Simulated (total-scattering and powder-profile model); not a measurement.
# Reading crystallite size from peak widths: BaTiO₃

BaTiO₃, orthorhombic, space group C222₁ (No. 20), a = 5.777 Å, b = 9.950 Å and c = 14.019 Å (computed by DFT). The lines were simulated for X-rays of 0.4138 Å with everything equal but the crystallites: large ones, ones of 12 nm and 8 nm, and ones with a microstrain of 0.1 %. The left panel shows the shape that the simulation gives one line, without its neighbours; the right one shows the widths of all lines.

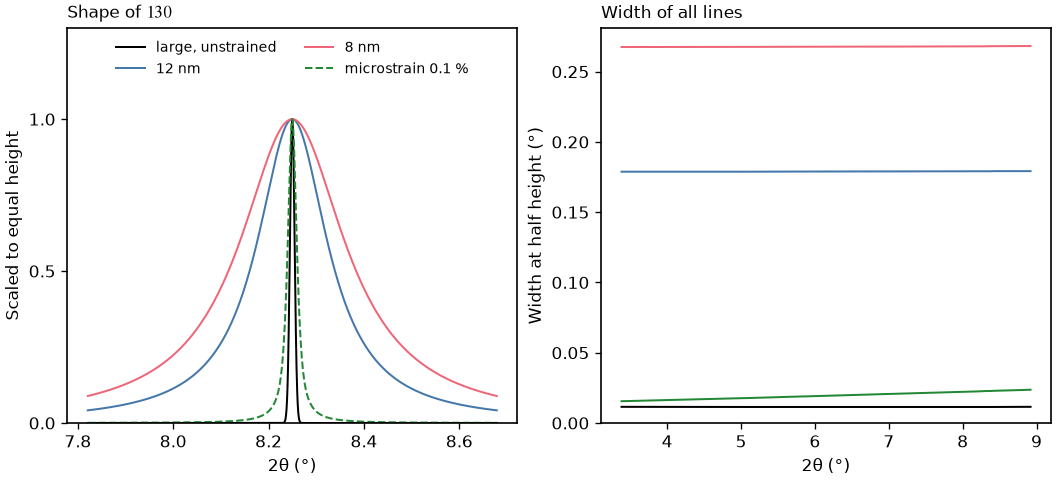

(130) at 8.2° is 0.011° wide for large, unstrained crystallites, which is the instrument's share, and 0.268° for crystallites of 8 nm. Scherrer's formula D = 0.9λ/(β cos θ), with the difference of 0.257° as β, gives 8.3 nm, close to the 8 nm put in. Microstrain, a spread of the lattice constants, broadens lines by 4ε tan θ and so acts most at high angles, while the size broadens them by 1/cos θ, nearly evenly at low angles. That difference tells the two apart. The structure is taken as given: this run doesn't tell whether it is the form that the compound takes at room conditions.
